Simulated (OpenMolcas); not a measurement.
**Run report: Ce³⁺, multiconfigurational calculation**

- system: Ce³⁺, among 6 point charges of −0.5 e at 2.33 Å, octahedron (Oh), whose field is part of the energies.
- method: state-averaged CASSCF, active space 1 electron in the shell 4f, basis ANO-RCC-VDZP, DKH2 scalar Hamiltonian, spin-orbit coupling by RASSI with atomic mean-field integrals (OpenMolcas)

### Input file
```
&GATEWAY
Coord
1

Ce 0.0 0.0 0.0
Basis=ANO-RCC-VDZP
Group=XYZ
NoMove
AngMom=0.0 0.0 0.0
AMFI
XField
3 Angstrom 0
2.330000 0.000000 0.000000 -0.500000
0.000000 2.330000 0.000000 -0.500000
0.000000 0.000000 2.330000 -0.500000
&SEWARD
&RASSCF
FileOrb=start.orb
Symmetry=2
Spin=2
nActEl=1 0 0
Inactive=15 12
Ras2=0 7
CIRoot=7 7 1
SDav=7
CIMx=300
Iter=120 100
PrWF=0.3
OrbListing=Nothing
MaxOrb=0
>>> COPY $Project.JobIph JOB001
&RASSI
NrOfJobIphs=1 7
1 2 3 4 5 6 7
IphNames
JOB001
EJob
SpinOrbit
DIPRint=1.0
SOCoupling=1000.0
Subsets=2
Property=9
'ANGMOM' 1 'ANGMOM' 2 'ANGMOM' 3 'MLTPL  1' 1 'MLTPL  1' 2 'MLTPL  1' 3
'AMFI' 1 'AMFI' 2 'AMFI' 3
SOProperty=3
'ANGMOM' 1 'ANGMOM' 2 'ANGMOM' 3
```

The file start.orb holds starting orbitals from an earlier step. A driver script formed the levels outside the program, from RASSI's spin-orbit matrix and the active-space energies, averaged over the components of each term or state.

Hardware: 1 CPU thread, shared host.

### The program's output (extracts)
```
--- SEWARD ---
Basis set label: CE.ANO-RCC...7S6P4D2F1G.

      Electronic valence basis set:
      ------------------
      Associated Effective Charge  58.000000 au
      Associated Actual Charge     58.000000 au
      Nuclear Model: Point charge

      Shell  nPrim  nBasis  Cartesian Spherical Contaminant
         s      25       7        X
         p      22       6        X
         d      15       4                 X
         f      11       2                 X
         g       4       1                 X
                  Relativistic Douglas-Kroll-Hess integrals:
                    - DKH order of Hamiltonian: 2
                    - DKH order of Properties : 0
                  Atomic mean-field integrals
--- RASSCF ---
Wave function specifications:
      -----------------------------

      Number of closed shell electrons          54
      Number of electrons in active shells       1
      Max number of holes in RAS1 space          0
      Max nr of electrons in RAS3 space          0
      Number of inactive orbitals               27
      Number of active orbitals                  7
      Number of secondary orbitals              34
      Spin quantum number                      0.5
      State symmetry                             2
Orbital specifications:
      -----------------------

      Symmetry species                           1   2
                                                ag  au
      Frozen orbitals                            0   0
      Inactive orbitals                         15  12
      Active orbitals                            0   7
      RAS1 orbitals                              0   0
      RAS2 orbitals                              0   7
      RAS3 orbitals                              0   0
      Secondary orbitals                        21  13
      Deleted orbitals                           0   0
      Number of basis functions                 36  32
      Number of CSFs                             7
      Number of root(s) required                 7
      Iter CI   SX   CI       RASSCF       Energy    max ROT     max BLB   max BLB  Level Ln srch  Step   QN
          iter iter root      energy       change     param      element    value   shift minimum  type update
 Nr of preliminary CI iterations:   1
      Total energies have been shifted. Add                -8000.00 au
        1   1    6    0  -854.07225230    0.00E+00  -6.76E-02   11  24 2 -9.28E-02*  0.41   0.00    SX    NO
        2   1    6    0  -854.09224534   -2.00E-02*  8.80E-03   11  24 1  2.70E-02*  0.52   0.00    SX    NO
        3   1    5    0  -854.09332091   -1.08E-03*  2.35E-03   11  21 2  8.75E-03*  0.51   0.00    SX    NO
        4   1    5    0  -854.09342004   -9.91E-05*  7.99E-04   11  21 2  2.94E-03*  0.51   0.00    SX    NO
        5   1    4    0  -854.09343303   -1.30E-05*  4.74E-04   11  21 2  1.17E-03*  0.51   1.59    LS   YES
        6   1    4    0  -854.09343512   -2.10E-06* -1.53E-04   14  27 1 -5.02E-04*  0.51   1.00    QN   YES
        7   1    4    0  -854.09343545   -3.29E-07* -5.99E-05   12  16 2  1.58E-04*  0.51   1.08    QN   YES
        8   1    4    0  -854.09343550   -4.78E-08* -4.51E-05   12  16 2  6.95E-05   0.51   1.70    QN   YES
        9   1    3    0  -854.09343551   -1.22E-08*  2.02E-06   11  24 2 -8.27E-06   0.51   1.04    QN   YES
       10   1    3    0  -854.09343551   -1.86E-10  -7.99E-07   11  24 2 -2.89E-06   0.51   1.24    QN   YES
      Convergence after 10 iterations
       11   1    3    0  -854.09343551   -1.27E-11  -7.99E-07   12  29 2  2.42E-07   0.51   1.24    QN   YES
      Natural orbitals and occupation numbers for root  1
      sym 2:  -0.000000   1.000000   0.000000   0.000000   0.000000   0.000000   0.000000
      Natural orbitals and occupation numbers for root  2
      sym 2:  -0.000000   0.000000   0.000000   0.000000   0.000000   1.000000   0.000000
      Natural orbitals and occupation numbers for root  3
      sym 2:   1.000000   0.000000   0.000000   0.000000   0.000000  -0.000000  -0.000000
::    RASSCF root number  1 Total energy:  -8854.09480660
::    RASSCF root number  2 Total energy:  -8854.09380181
::    RASSCF root number  3 Total energy:  -8854.09380181
::    RASSCF root number  4 Total energy:  -8854.09380181
::    RASSCF root number  5 Total energy:  -8854.09261219
::    RASSCF root number  6 Total energy:  -8854.09261219
::    RASSCF root number  7 Total energy:  -8854.09261219
--- RASSI ---
SPIN-FREE ENERGIES:
  (Shifted by EMIN (a.u.) =      -8854.0948065962)

 SF State       Relative EMIN(au)   Rel lowest level(eV)    D:o, cm**(-1)      L_eff

     1             0.0000000000        0.0000000000              0.0000         3.0
     2             0.0010047890        0.0273417006            220.5257         3.0
     3             0.0010047890        0.0273417006            220.5257         3.0
     4             0.0010047890        0.0273417006            220.5257         3.0
     5             0.0021944060        0.0597128296            481.6165         3.0
     6             0.0021944060        0.0597128296            481.6165         3.0
     7             0.0021944060        0.0597128296            481.6165         3.0
     Dipole printing threshold changed to   1.00000000E+00
Eigenvalues of complex Hamiltonian:
   -----------------------------------
  (Shifted by EMIN (a.u.) =      -8854.0948065962)

 SO State       Relative EMIN(au)   Rel lowest level(eV)    D:o, cm**(-1)     J-value

     1            -0.0057506167        0.0000000000              0.0000         2.0
     2            -0.0057506167        0.0000000000              0.0000         2.0
     3            -0.0045868908        0.0316665935            255.4083         1.5
     4            -0.0045868908        0.0316665935            255.4083         1.5
     5            -0.0045868908        0.0316665945            255.4083         2.4
     6            -0.0045868908        0.0316665945            255.4083         2.4
     7             0.0051778708        0.2973792941           2398.5258         2.8
     8             0.0051778708        0.2973792941           2398.5258         2.8
     9             0.0062003601        0.3252026448           2622.9362         2.5
    10             0.0062003601        0.3252026448           2622.9362         2.5
    11             0.0062003602        0.3252026458           2622.9362         3.0
    12             0.0062003602        0.3252026458           2622.9362         3.0
    13             0.0069433921        0.3454215739           2786.0129         2.8
    14             0.0069433921        0.3454215739           2786.0129         2.8
Weights of the five most important spin-orbit-free states for each spin-orbit state.

 SO State  Total energy (au)           Spin-free states, spin, and weights
 -------------------------------------------------------------------------------------------------------
    1        -0.005751       1 0.5  0.4738    4 0.5  0.1754    3 0.5  0.1754    2 0.5  0.1754    6 0.5  0.0000
    2        -0.005751       1 0.5  0.4738    4 0.5  0.1754    3 0.5  0.1754    2 0.5  0.1754    6 0.5  0.0000
    3        -0.004587       5 0.5  0.3766    2 0.5  0.1889    6 0.5  0.1756    3 0.5  0.1510    4 0.5  0.0686
    4        -0.004587       5 0.5  0.3759    2 0.5  0.1896    6 0.5  0.1773    3 0.5  0.1498    4 0.5  0.0692
    5        -0.004587       7 0.5  0.3551    6 0.5  0.2187    4 0.5  0.2037    3 0.5  0.1214    2 0.5  0.0835
    6        -0.004587       7 0.5  0.3560    6 0.5  0.2170    4 0.5  0.2032    3 0.5  0.1226    2 0.5  0.0828
    7         0.005178       1 0.5  0.5262    2 0.5  0.1579    3 0.5  0.1579    4 0.5  0.1579    6 0.5  0.0000
    8         0.005178       1 0.5  0.5262    2 0.5  0.1579    3 0.5  0.1579    4 0.5  0.1579    6 0.5  0.0000
    9         0.006200       4 0.5  0.2949    7 0.5  0.2462    3 0.5  0.1780    6 0.5  0.1494    2 0.5  0.1185
   10         0.006200       4 0.5  0.2940    7 0.5  0.2461    3 0.5  0.1778    6 0.5  0.1496    2 0.5  0.1198
   11         0.006200       2 0.5  0.2746    5 0.5  0.2596    3 0.5  0.2166    6 0.5  0.1227    4 0.5  0.1004
   12         0.006200       2 0.5  0.2758    5 0.5  0.2595    3 0.5  0.2163    6 0.5  0.1229    4 0.5  0.0994
```

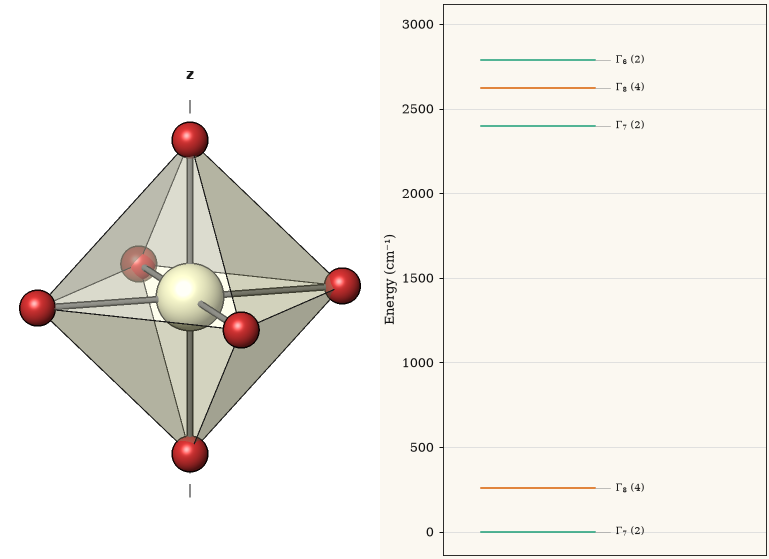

*Ce³⁺ (4f) among 6 point charges of −0.5 e at 2.33 Å, arranged as: octahedron (Oh), with its levels. Labels give the representation in O, Td, D4 or D3 as the site allows (double group for half-integer spin) where it could be assigned and, in brackets, the degeneracy; spin-free states, where drawn, share the zero of the spin-orbit levels.*

The ground level is Γ₇, a Kramers doublet, 100 % from states of spin multiplicity 2, effective J = 2.50, with |mJ| = 3/2 the largest share (83 %). Its principal g values are 1.36, 1.36 and 1.36, isotropic. The next level lies at 255 cm⁻¹ (Γ₈). The lowest J multiplet spreads over 255 cm⁻¹.

### Summary

- outcome: converged
- energy of the lowest spin-free term: −8854.09481 hartree
- energy of the lowest spin-orbit level: −8854.10056 hartree
- largest spread among components of a term: 0.0 cm⁻¹
- wall time: 1.3 s

### Remarks

Limits: point charges have no covalency.
